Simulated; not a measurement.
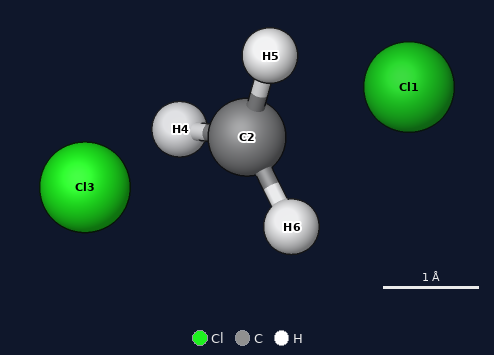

**Figure 1.** The input geometry (ball-and-stick view, seen at a tilt; atoms are numbered from 1 in the order of the input). Bond lengths as drawn: C–H 1.07 Å.

# CH3Cl2 (charge −1): single-point calculation

CH3Cl2, charge −1, computed with RKS PBE0-D4/def2-TZVPPD.

The geometry is a transition state. The reaction was set up to form C2–Cl3 and to break Cl1–C2 (atoms counted from 1 in the order of the input); sticks are drawn by distance alone. The geometry comes from this level: PBE0-D4/def2-TZVP.

Log:
```
Functional definition: PBE0
  name "PBE0"
  cite "Adamo & Barone, J. Chem. Phys. 110, 6158 (1999) doi:10.1063/1.478522"
  cite "Perdew, Burke & Ernzerhof, Phys. Rev. Lett. 77, 3865 (1996) doi:10.1103/PhysRevLett.77.3865"
  parent pbe
  parameter a = 0.25
  parameter kappa = 0.804
  parameter beta = 0.06672455060314922
  exchange = (1 - a)*pbe_x(kappa = kappa, mu = beta*pi^2/3) + a*exact_x
  correlation = pbe_c(beta = beta)
1019 factors; their error is unknown
mean field evaluation 1: about -26123.9302 eV, gradient 1.7e1 eV
mean field evaluation 2: about -26123.8320 eV, gradient 1.8e1 eV
mean field evaluation 4: about -26124.6274 eV, gradient 7.7e-1 eV
mean field evaluation 8: about -26124.6886 eV, gradient 1.4e-2 eV
mean field -26124.68859560 eV, -960.0645979382 hartree, gradient 3.0e-5 eV, S^2 0.000000; 0 other end points of the search recorded, 0 dependent functions left out
reference -26124.68863760 eV, -960.0645994820 hartree; 22, 22 occupied and 168, 168 virtual orbitals, 1019 factors
Total energy: -26124.77672849 eV, -960.0678367624 hartree
```

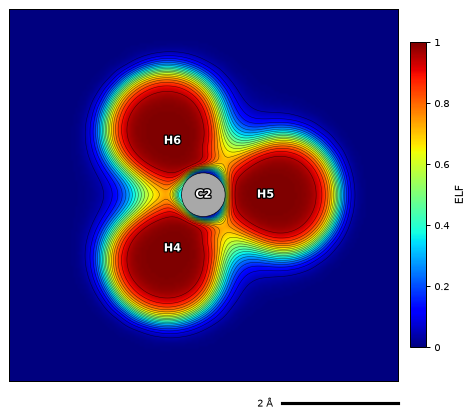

**Figure 2.** Electron localisation function on the plane of atoms H4, C2 and H5. Grey discs, where drawn, cover atomic cores. The plane passes through C and H nuclei.

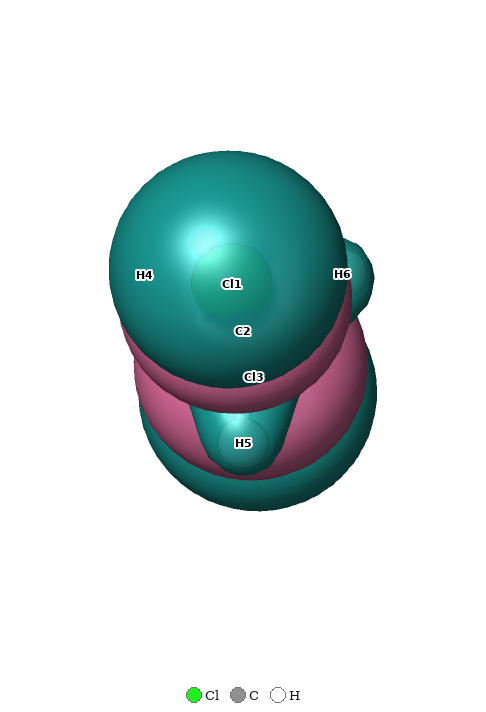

**Figure 3.** The HOMO at ±0.1 Å⁻³ᐟ² (teal and pink are the two phases), seen at an oblique angle. Its energy is −2.68 eV.

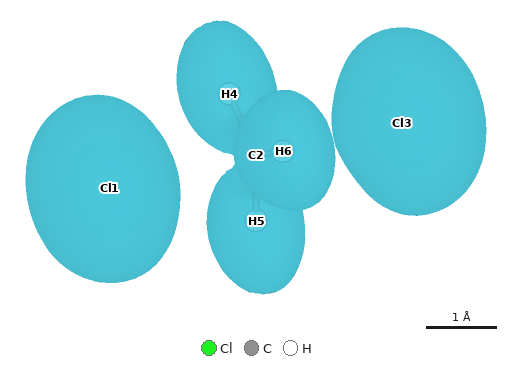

**Figure 4.** Isosurface of the electron localisation function at 0.75 (cyan), seen at a tilt. Only the valence region is drawn (cores and ρ < 0.01 e/Å³ removed). Values along some short contacts: C2···Cl3 (2.30 Å): the ELF peaks at about 0.85 between the atoms. C–Cl (2.30 Å): the ELF peaks at about 0.85 between the atoms.

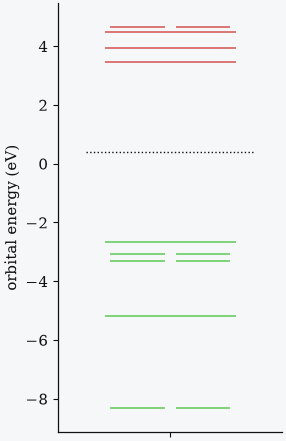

**Figure 5.** Orbital energies near the frontier; the dotted line parts filled from empty levels, and levels within 0.02 eV of each other stand side by side. Highest filled −2.68 eV, lowest empty 3.46 eV, 6.14 eV apart.

This output came from the following input.

Input:
```yaml
crystal:
  periodic: [false, false, false]
  atoms:
    - {symbol: Cl, position_ang: [-1.502469, -0.209385, 1.733719]}
    - {symbol: C, position_ang: [-0.000083, -0.000011, 0.000096]}
    - {symbol: Cl, position_ang: [1.502224, 0.209352, -1.733438]}
    - {symbol: H, position_ang: [-0.385117, -0.897387, -0.442357]}
    - {symbol: H, position_ang: [0.812415, -0.052139, 0.697542]}
    - {symbol: H, position_ang: [-0.426970, 0.949570, -0.255563]}
basis:
  gaussian: {orbitals: "def2-TZVPPD.json"}
total_charge: -1
hamiltonian: {xc: pbe0, dispersion: d4}
output: {orbitals: {seedname: orbitals}}
```

Command:
```bash
dft run in.yaml --threads 2 --pin off --events-out ev --progress --plain --max-ram 4352MiB
```

Key numbers:

```tsv
quantity	value
outcome	converged
total energy	−26124.7767 eV
mean-field energy	−26124.6886 eV
dispersion energy	−0.0881 eV
SCF solution under orbital rotations	stable
HOMO	−2.68 eV
LUMO	3.46 eV
hardware	2 threads of Arm Neoverse V2, 23 GiB of memory available, shared host
wall time	2.3 s (CPU time 4.5 s)
peak memory	0.4 GiB
```
